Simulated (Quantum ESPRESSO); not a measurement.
**GaN: band edges against volume**

How do the gap and the masses of GaN follow its volume? The cell was relaxed beforehand at this level; its volume lies 4.0 % over that of the starting entry.

Calculated with Quantum ESPRESSO 7.5; DFT PBE, scalar-relativistic, plane waves, PseudoDojo norm-conserving pseudopotentials, table sr-pbe-0.4.1-standard.

The database entry behind the starting cell differs from later determinations by our own check (about 0.3 % short, ideal inner coordinate), so it need not match the best structure at ambient conditions.

### Step 1. The starting structure

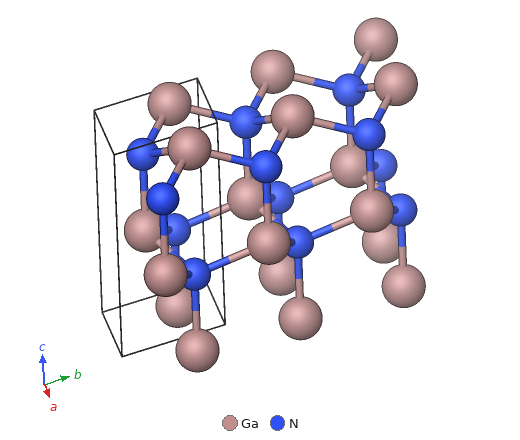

The starting structure, seen slightly off an axis (gallium pink, nitrogen blue). 2×3×1 cells are drawn. Some periodic images of atoms are drawn too.

### Step 2. Ground state

The ground state of the cell from which the strained cells are made.

File scf.in:

```
&control
   calculation = 'scf'
   prefix = 'x'
   outdir = './tmp'
   pseudo_dir = './pseudo'
   tprnfor = .true.
   tstress = .true.
/
&system
   ibrav = 0
   nat = 4
   ntyp = 2
   ecutwfc = 84.0
   occupations = 'fixed'
   nbnd = 20
/
&electrons
   conv_thr = 1.0d-12
   mixing_beta = 0.7
   electron_maxstep = 100
/
ATOMIC_SPECIES
 Ga     69.7230  Ga.upf
 N      14.0070  N.upf
CELL_PARAMETERS angstrom
     3.219190589    0.000000000    0.000000000
    -1.609595294    2.787900830    0.000000000
     0.000000000    0.000000000    5.243822959
ATOMIC_POSITIONS crystal
 Ga     0.333333333   0.666666667  -0.000867142
 Ga     0.666666667   0.333333333   0.499132858
 N      0.333333333   0.666666667   0.375867142
 N      0.666666667   0.333333333   0.875867142
K_POINTS automatic
 9 9 4 0 0 0
```

Run with:

```sh
OMP_NUM_THREADS=1 mpirun -n 8 pw.x -nk 8 -in scf.in > scf.out
```

Output:

```text
Program PWSCF v.7.5

     This program is part of the open-source Quantum ESPRESSO suite
     for quantum simulation of materials; please cite
         "P. Giannozzi et al., J. Phys.:Condens. Matter 21 395502 (2009);
         "P. Giannozzi et al., J. Phys.:Condens. Matter 29 465901 (2017);
         "P. Giannozzi et al., J. Chem. Phys. 152 154105 (2020);
     in publications or presentations arising from this work. More details at

     Message from routine setup:
[...]
Total force =     0.000008     Total SCF correction =     0.000000

     Computing stress (Cartesian axis) and pressure

          total   stress  (Ry/bohr**3)                   (kbar)     P=        0.22
   0.00000144  -0.00000000   0.00000000            0.21       -0.00        0.00
  -0.00000000   0.00000144   0.00000000           -0.00        0.21        0.00
   0.00000000   0.00000000   0.00000162            0.00        0.00        0.24

     Writing all to output data dir ./tmp/x.save/ :
     XML data file, charge density, pseudopotentials, collected wavefunctions

   JOB DONE.
[key lines of the parts left out:]
!    total energy              =    -347.52272178 Ry
convergence has been achieved in  20 iterations
```

It took 11 s on 8 MPI ranks of Arm Neoverse V2, shared host; peak memory 0.08 GiB; 90 s of CPU time.

A gap read on the k-mesh alone can miss the band edges.

This step gave:

* free energy: -4728.2875 eV
* energy per atom: -1182.0719 eV
* volume per atom: 11.77 Å³
* pressure: 0.02200 GPa
* gap on the ground-state mesh: 1.743 eV

At this level the gap is 1.74 eV on the k-mesh of the self-consistent run, which can miss the band edges.

### Step 3. Cell, V/V0 = 1

The geometry is relaxed under the constraints or the target pressure that the input names.

The unstrained member of the series.

relax.in, as its differences from scf.in of step 2:

```diff
@@ -1,3 +1,3 @@
 &control
-   calculation = 'scf'
+   calculation = 'vc-relax'
    prefix = 'x'
@@ -7,2 +7,5 @@
    tstress = .true.
+   forc_conv_thr = 1.5d-04
+   etot_conv_thr = 1.0d-06
+   nstep = 40
 /
@@ -13,9 +16,16 @@
    ecutwfc = 84.0
-   occupations = 'fixed'
-   nbnd = 20
+   occupations = 'smearing'
+   smearing = 'gaussian'
+   degauss = 0.001
 /
 &electrons
-   conv_thr = 1.0d-12
+   conv_thr = 1.0d-10
    mixing_beta = 0.7
    electron_maxstep = 100
+/
+&ions
+/
+&cell
+   press_conv_thr = 0.1
+   cell_dofree = 'shape'
 /
```

Run with:

```sh
OMP_NUM_THREADS=1 mpirun -n 8 pw.x -nk 8 -in relax.in > relax.out
```

Output:

```text
[banner, memory and clock lines left out]
Program PWSCF v.7.5

     Message from routine setup:
     using ibrav=0 with symmetry is DISCOURAGED, use correct ibrav instead

     G-vector sticks info

     bravais-lattice index     =            0
     lattice parameter (alat)  =       6.0834  a.u.
     unit-cell volume          =     317.5913 (a.u.)^3
     number of atoms/cell      =            4
     number of atomic types    =            2
[...]
Total force =     0.000009     Total SCF correction =     0.000003
     SCF correction compared to forces is large: reduce conv_thr to get better values

     Computing stress (Cartesian axis) and pressure

          total   stress  (Ry/bohr**3)                   (kbar)     P=        0.21
[...]
-0.00000000   0.00000139   0.00000000           -0.00        0.20        0.00
   0.00000000   0.00000000   0.00000157            0.00        0.00        0.23

     XML data file, charge density, pseudopotentials, collected wavefunctions
[key lines of the parts left out:]
!    total energy              =    -347.52272177 Ry
the Fermi energy is    10.4174 ev
convergence has been achieved in  13 iterations
```

The job ended after 18 s (8 MPI ranks; peak memory 0.08 GiB; 2.4 min of CPU time).

Little changed from the start: no atom moved by 0.005 Å and no cell edge by 0.1 %.

The pressure is 0.02 GPa.

### Step 4. Band edges, V/V0 = 1

The curvature is taken from levels at small steps around each extremum, in 13 directions and at two step lengths.

File bands.in:

```
&control
  verbosity = 'high'
   calculation = 'bands'
   prefix = 'x'
   outdir = './tmp'
   pseudo_dir = './pseudo'
/
&system
  nbnd = 28
   ibrav = 0
   nat = 4
   ntyp = 2
   ecutwfc = 84.0
   occupations = 'smearing'
   smearing = 'gaussian'
   degauss = 0.001
/
&electrons
  diago_full_acc = .true.
  diago_thr_init = 1.0d-9
   conv_thr = 1.0d-10
   mixing_beta = 0.7
   electron_maxstep = 100
/
ATOMIC_SPECIES
 Ga     69.7230  Ga.upf
 N      14.0070  N.upf
CELL_PARAMETERS angstrom
     3.219190589    0.000000000    0.000000000
    -1.609595294    2.787900830    0.000000000
     0.000000000    0.000000000    5.243822959
ATOMIC_POSITIONS crystal
 Ga     0.333333333   0.666666667  -0.000867142
 Ga     0.666666667   0.333333333   0.499132858
 N      0.333333333   0.666666667   0.375867142
 N      0.666666667   0.333333333   0.875867142
K_POINTS crystal
 106
   0.000000000  0.000000000  0.000000000 1
   0.004098801 -0.002049400  0.000000000 1
   0.000000000  0.003549666  0.000000000 1
   0.000000000  0.000000000  0.006676643 1
   0.002898290  0.001060848  0.000000000 1
   0.002898290 -0.003959138  0.000000000 1
   0.002898290 -0.001449145  0.004721099 1
   0.002898290 -0.001449145 -0.004721099 1
      [... 98 more points cut here ...]
```

Run with:

```sh
OMP_NUM_THREADS=1 mpirun -n 8 pw.x -nk 8 -in bands.in > bands.out
```

Output:

```text
[banner, memory and clock lines left out]
Program PWSCF v.7.5

     Atomic positions and unit cell read from directory:
     ./tmp/x.save/

     Message from routine setup:
     using ibrav=0 with symmetry is DISCOURAGED, use correct ibrav instead

     G-vector sticks info

     bravais-lattice index     =            0
     lattice parameter (alat)  =       6.0834  a.u.
     unit-cell volume          =     317.5913 (a.u.)^3
     number of atoms/cell      =            4
     number of atomic types    =            2
     number of electrons       =        36.00
[...]
21.6871  21.6882  24.6286  25.6783

          k = 0.0000 0.0041 0.0000 (  4067 PWs)   bands (ev):

[...]
21.6871  21.6882  24.6286  25.6783

          k = 0.0000 0.0000 0.0041 (  4067 PWs)   bands (ev):

[...]
21.6875  21.6875  24.6304  25.6800

     [... levels at further points cut ...]
          k = 0.0089-0.0089-0.0089 (  4073 PWs)   bands (ev):

[...]
-3.1393  -3.0497  -3.0495  -1.7504   3.3308   9.1670   9.1739  10.1200
    10.1558  10.1661  11.9329  14.2698  19.1921  19.9247  19.9388  20.7324
    21.6786  21.6886  24.6203  25.6726

     XML data file, pseudopotentials, collected wavefunctions
```

It took 11 s on 8 MPI ranks; peak memory 0.09 GiB; 89 s of CPU time.

Principal masses from central differences at 0.008 and 0.03 1/Å; none where several bands meet, where no mass tensor could be fitted or where the gap at the point is too small for a parabola; 0.04 and 0.08 1/Å away from Γ, extrapolated to zero step, since the plane-wave count jumps with k. Band extrema:

```csv
band,point,k1,k2,k3,valleys in the zone,degeneracy,E - E_VBM (eV),direct gap there (eV),m1 (m_e),m2 (m_e),m3 (m_e),DOS mass of one valley (m_e),conductivity mass (m_e),non-parabolicity (1/eV)
conduction,Γ,0,0,0,1,1,1.744,1.744,0.146,0.162,0.162,0.157,0.156,-
valence,Γ,0,0,0,1,2,0,1.744,-,-,-,-,-,-
```

The gap is 1.744 eV.

### Step 5. Cell, V/V0 = 0.98

The volume is imposed; shape and ions relax where symmetry leaves them free.

The cell differs from the one that the last finished run ended in (a 3.219 → 3.198 Å, b 3.219 → 3.198 Å, c 5.244 → 5.209 Å).

relax.in: that of step 3 with these lines changed.

```diff
@@ -35,5 +35,5 @@
 CELL_PARAMETERS angstrom
-     3.219190589    0.000000000    0.000000000
-    -1.609595294    2.787900830    0.000000000
-     0.000000000    0.000000000    5.243822959
+     3.197584632    0.000000000    0.000000000
+    -1.598792316    2.769189522    0.000000000
+     0.000000000    0.000000000    5.208628456
 ATOMIC_POSITIONS crystal
```

Run with:

```sh
OMP_NUM_THREADS=1 mpirun -n 8 pw.x -nk 8 -in relax.in > relax.out
```

Output:

```text
[banner, memory and clock lines left out]
Program PWSCF v.7.5

     Message from routine setup:
     using ibrav=0 with symmetry is DISCOURAGED, use correct ibrav instead

     G-vector sticks info

     bravais-lattice index     =            0
     lattice parameter (alat)  =       6.0426  a.u.
     unit-cell volume          =     311.2395 (a.u.)^3
     number of atoms/cell      =            4
     number of atomic types    =            2
[...]
atom    4 type  2   force =    -0.00000000   -0.00000000   -0.00005715

     Total force =     0.000114     Total SCF correction =     0.000009

     Computing stress (Cartesian axis) and pressure

          total   stress  (Ry/bohr**3)                   (kbar)     P=       36.71
[...]
-0.00000000   0.00024945   0.00000000           -0.00       36.70        0.00
   0.00000000   0.00000000   0.00024983            0.00        0.00       36.75

     XML data file, charge density, pseudopotentials, collected wavefunctions
[key lines of the parts left out:]
!    total energy              =    -347.52193250 Ry
the Fermi energy is    10.7474 ev
convergence has been achieved in  11 iterations
```

Run time: 20 s. Hardware: 8 MPI ranks; peak memory 0.18 GiB; 2.6 min of CPU time.

Little changed from the start: no atom moved by 0.005 Å and no cell edge by 0.1 %.

The pressure is 3.67 GPa.

### Step 6. Band edges, V/V0 = 0.98

File bands.in:

```
&control
  verbosity = 'high'
   calculation = 'bands'
   prefix = 'x'
   outdir = './tmp'
   pseudo_dir = './pseudo'
/
&system
  nbnd = 28
   ibrav = 0
   nat = 4
   ntyp = 2
   ecutwfc = 84.0
   occupations = 'smearing'
   smearing = 'gaussian'
   degauss = 0.001
/
&electrons
  diago_full_acc = .true.
  diago_thr_init = 1.0d-9
   conv_thr = 1.0d-10
   mixing_beta = 0.7
   electron_maxstep = 100
/
ATOMIC_SPECIES
 Ga     69.7230  Ga.upf
 N      14.0070  N.upf
CELL_PARAMETERS angstrom
     3.197633555    0.000000000    0.000000000
    -1.598816777    2.769231890    0.000000000
     0.000000000    0.000000000    5.208469077
ATOMIC_POSITIONS crystal
 Ga     0.333333333   0.666666667  -0.000852913
 Ga     0.666666667   0.333333333   0.499147087
 N      0.333333333   0.666666667   0.375852913
 N      0.666666667   0.333333333   0.875852913
K_POINTS crystal
 106
   0.000000000  0.000000000  0.000000000 1
   0.004071353 -0.002035677  0.000000000 1
   0.000000000  0.003525896  0.000000000 1
   0.000000000  0.000000000  0.006631629 1
   0.002878882  0.001053744  0.000000000 1
   0.002878882 -0.003932625  0.000000000 1
   0.002878882 -0.001439441  0.004689270 1
   0.002878882 -0.001439441 -0.004689270 1
      [... 98 more points cut here ...]
```

Run with:

```sh
OMP_NUM_THREADS=1 mpirun -n 8 pw.x -nk 8 -in bands.in > bands.out
```

Output:

```text
[banner, memory and clock lines left out]
Program PWSCF v.7.5

     Atomic positions and unit cell read from directory:
     ./tmp/x.save/

     G-vector sticks info

     bravais-lattice index     =            0
     lattice parameter (alat)  =       6.0426  a.u.
     unit-cell volume          =     311.2395 (a.u.)^3
     number of atoms/cell      =            4
     number of atomic types    =            2
     number of electrons       =        36.00
     number of Kohn-Sham states=           28
     kinetic-energy cutoff     =      84.0000  Ry
[...]
22.1597  22.1606  25.0584  26.1243

          k = 0.0000 0.0041 0.0000 (  4031 PWs)   bands (ev):

[...]
22.1594  22.1609  25.0584  26.1240

          k = 0.0000 0.0000 0.0041 (  4031 PWs)   bands (ev):

[...]
22.1597  22.1603  25.0602  26.1255

     [... levels at further points cut ...]
          k = 0.0088-0.0088-0.0088 (  4026 PWs)   bands (ev):

[...]
-2.8212  -2.7265  -2.7262  -1.4312   3.5208   9.4611   9.4683  10.4373
    10.4747  10.4850  12.3875  14.7213  19.6286  20.3619  20.3758  21.1902
    22.1513  22.1608  25.0498  26.1185

     XML data file, pseudopotentials, collected wavefunctions
```

Elapsed: 11 s, on 8 MPI ranks; peak memory 0.18 GiB.

Principal masses from central differences at 0.008 and 0.03 1/Å; none where several bands meet, where no mass tensor could be fitted or where the gap at the point is too small for a parabola; 0.04 and 0.08 1/Å away from Γ, extrapolated to zero step, since the plane-wave count jumps with k. Band extrema:

| band | point | k1 | k2 | k3 | valleys in the zone | degeneracy | E - E_VBM (eV) | direct gap there (eV) | m1 (m_e) | m2 (m_e) | m3 (m_e) | DOS mass of one valley (m_e) | conductivity mass (m_e) | non-parabolicity (1/eV) |
| --- | --- | --- | --- | --- | --- | --- | --- | --- | --- | --- | --- | --- | --- | --- |
| conduction | Γ | 0 | 0 | 0 | 1 | 1 | 1.881 | 1.881 | 0.156 | 0.173 | 0.173 | 0.167 | 0.166 | - |
| valence | Γ | 0 | 0 | 0 | 1 | 2 | 0 | 1.881 | - | - | - | - | - | - |

The gap is 1.881 eV, +137 meV against the first member of the series.

### Step 7. Cell, V/V0 = 1.02

The cell differs from the one that the last finished run ended in (a 3.198 → 3.241 Å, b 3.198 → 3.241 Å, c 5.208 → 5.279 Å).

relax.in: that of step 5 with these lines changed.

```diff
@@ -35,5 +35,5 @@
 CELL_PARAMETERS angstrom
-     3.197584632    0.000000000    0.000000000
-    -1.598792316    2.769189522    0.000000000
-     0.000000000    0.000000000    5.208628456
+     3.240510353    0.000000000    0.000000000
+    -1.620255177    2.806364287    0.000000000
+     0.000000000    0.000000000    5.278551275
 ATOMIC_POSITIONS crystal
```

Run with:

```sh
OMP_NUM_THREADS=1 mpirun -n 8 pw.x -nk 8 -in relax.in > relax.out
```

Output:

```text
[banner, memory and clock lines left out]
Program PWSCF v.7.5

     Message from routine setup:
     using ibrav=0 with symmetry is DISCOURAGED, use correct ibrav instead

     G-vector sticks info

     bravais-lattice index     =            0
     lattice parameter (alat)  =       6.1237  a.u.
     unit-cell volume          =     323.9432 (a.u.)^3
     number of atoms/cell      =            4
     number of atomic types    =            2
[...]
atom    4 type  2   force =    -0.00000000   -0.00000000    0.00005355

     Total force =     0.000107     Total SCF correction =     0.000002

     Computing stress (Cartesian axis) and pressure

          total   stress  (Ry/bohr**3)                   (kbar)     P=      -32.51
[...]
-0.00000000  -0.00022109   0.00000000           -0.00      -32.52        0.00
   0.00000000   0.00000000  -0.00022079            0.00        0.00      -32.48

     XML data file, charge density, pseudopotentials, collected wavefunctions
[key lines of the parts left out:]
!    total energy              =    -347.52201823 Ry
the Fermi energy is    10.0994 ev
convergence has been achieved in  13 iterations
```

Wall time 21 s (8 MPI ranks); peak memory 0.35 GiB.

Little changed from the start: no atom moved by 0.005 Å and no cell edge by 0.1 %.

The pressure is -3.25 GPa.

### Step 8. Band edges, V/V0 = 1.02

File bands.in:

```
&control
  verbosity = 'high'
   calculation = 'bands'
   prefix = 'x'
   outdir = './tmp'
   pseudo_dir = './pseudo'
/
&system
  nbnd = 28
   ibrav = 0
   nat = 4
   ntyp = 2
   ecutwfc = 84.0
   occupations = 'smearing'
   smearing = 'gaussian'
   degauss = 0.001
/
&electrons
  diago_full_acc = .true.
  diago_thr_init = 1.0d-9
   conv_thr = 1.0d-10
   mixing_beta = 0.7
   electron_maxstep = 100
/
ATOMIC_SPECIES
 Ga     69.7230  Ga.upf
 N      14.0070  N.upf
CELL_PARAMETERS angstrom
     3.240453311    0.000000000    0.000000000
    -1.620226656    2.806314887    0.000000000
     0.000000000    0.000000000    5.278737113
ATOMIC_POSITIONS crystal
 Ga     0.333333333   0.666666667  -0.000878750
 Ga     0.666666667   0.333333333   0.499121250
 N      0.333333333   0.666666667   0.375878750
 N      0.666666667   0.333333333   0.875878750
K_POINTS crystal
 106
   0.000000000  0.000000000  0.000000000 1
   0.004125873 -0.002062937  0.000000000 1
   0.000000000  0.003573111  0.000000000 1
   0.000000000  0.000000000  0.006721097 1
   0.002917433  0.001067855  0.000000000 1
   0.002917433 -0.003985288  0.000000000 1
   0.002917433 -0.001458716  0.004752533 1
   0.002917433 -0.001458716 -0.004752533 1
      [... 98 more points cut here ...]
```

Run with:

```sh
OMP_NUM_THREADS=1 mpirun -n 8 pw.x -nk 8 -in bands.in > bands.out
```

Output:

```text
[banner, memory and clock lines left out]
Program PWSCF v.7.5

     Atomic positions and unit cell read from directory:
     ./tmp/x.save/

     G-vector sticks info

     bravais-lattice index     =            0
     lattice parameter (alat)  =       6.1237  a.u.
     unit-cell volume          =     323.9432 (a.u.)^3
     number of atoms/cell      =            4
     number of atomic types    =            2
     number of electrons       =        36.00
     number of Kohn-Sham states=           28
     kinetic-energy cutoff     =      84.0000  Ry
[...]
21.2311  21.2327  24.2130  25.2487

          k = 0.0000 0.0041 0.0000 (  4223 PWs)   bands (ev):

[...]
21.2314  21.2324  24.2129  25.2490

          k = 0.0000 0.0000 0.0041 (  4223 PWs)   bands (ev):

[...]
21.2314  21.2321  24.2146  25.2501

     [... levels at further points cut ...]
          k = 0.0089-0.0089-0.0089 (  4222 PWs)   bands (ev):

[...]
-3.4470  -3.3622  -3.3621  -2.0572   3.1478   8.8848   8.8913   9.8151
     9.8499   9.8601  11.4944  13.8350  18.7708  19.5033  19.5177  20.2906
    21.2225  21.2332  24.2050  25.2430

     XML data file, pseudopotentials, collected wavefunctions
```

It took 12 s on 8 MPI ranks; peak memory 0.35 GiB.

Principal masses from central differences at 0.008 and 0.03 1/Å; none where several bands meet, where no mass tensor could be fitted or where the gap at the point is too small for a parabola; 0.04 and 0.08 1/Å away from Γ, extrapolated to zero step, since the plane-wave count jumps with k. Band extrema:

| band | point | k1 | k2 | k3 | valleys in the zone | degeneracy | E - E_VBM (eV) | direct gap there (eV) | m1 (m_e) | m2 (m_e) | m3 (m_e) | DOS mass of one valley (m_e) | conductivity mass (m_e) | non-parabolicity (1/eV) |
| --- | --- | --- | --- | --- | --- | --- | --- | --- | --- | --- | --- | --- | --- | --- |
| conduction | Γ | 0 | 0 | 0 | 1 | 1 | 1.609 | 1.609 | 0.137 | 0.151 | 0.151 | 0.146 | 0.146 | - |
| valence | Γ | 0 | 0 | 0 | 1 | 2 | 0 | 1.609 | - | - | - | - | - | - |

The gap is 1.609 eV, -134 meV against the first member of the series.

### Step 9. Cell, V/V0 = 0.96

The cell differs from the one that the last finished run ended in (a 3.240 → 3.176 Å, b 3.240 → 3.176 Å, c 5.279 → 5.173 Å).

relax.in: that of step 7 with these lines changed.

```diff
@@ -35,5 +35,5 @@
 CELL_PARAMETERS angstrom
-     3.240510353    0.000000000    0.000000000
-    -1.620255177    2.806364287    0.000000000
-     0.000000000    0.000000000    5.278551275
+     3.175682680    0.000000000    0.000000000
+    -1.587841340    2.750221875    0.000000000
+     0.000000000    0.000000000    5.172951799
 ATOMIC_POSITIONS crystal
```

Run with:

```sh
OMP_NUM_THREADS=1 mpirun -n 8 pw.x -nk 8 -in relax.in > relax.out
```

Output:

```text
[banner, memory and clock lines left out]
Program PWSCF v.7.5

     Message from routine setup:
     using ibrav=0 with symmetry is DISCOURAGED, use correct ibrav instead

     G-vector sticks info

     bravais-lattice index     =            0
     lattice parameter (alat)  =       6.0012  a.u.
     unit-cell volume          =     304.8877 (a.u.)^3
     number of atoms/cell      =            4
     number of atomic types    =            2
[...]
atom    4 type  2   force =    -0.00000000    0.00000000   -0.00000691

     Total force =     0.000014     Total SCF correction =     0.000000

     Computing stress (Cartesian axis) and pressure

          total   stress  (Ry/bohr**3)                   (kbar)     P=       77.38
[...]
-0.00000000   0.00052592   0.00000000           -0.00       77.37        0.00
   0.00000000   0.00000000   0.00052619            0.00        0.00       77.40

     XML data file, charge density, pseudopotentials, collected wavefunctions
[key lines of the parts left out:]
!    total energy              =    -347.51947887 Ry
the Fermi energy is    11.0907 ev
convergence has been achieved in  14 iterations
```

Wall time 31 s (8 MPI ranks); peak memory 0.37 GiB.

Little changed from the start: no atom moved by 0.005 Å and no cell edge by 0.1 %.

The pressure is 7.74 GPa.

(Continued in part 2 of 3.)

[Launcher and loader lines and one remark on files are left out of these logs.]

[Logs are printed without paths, hosts, clocks, repeated set-up lines and the standing remarks that a program may print on its own settings, such as how far it seeks lower states.]

[Hosts, paths, dates, database ids (printed as entryN), source tags and the programs' standing remarks are cut or masked in the printed files.]
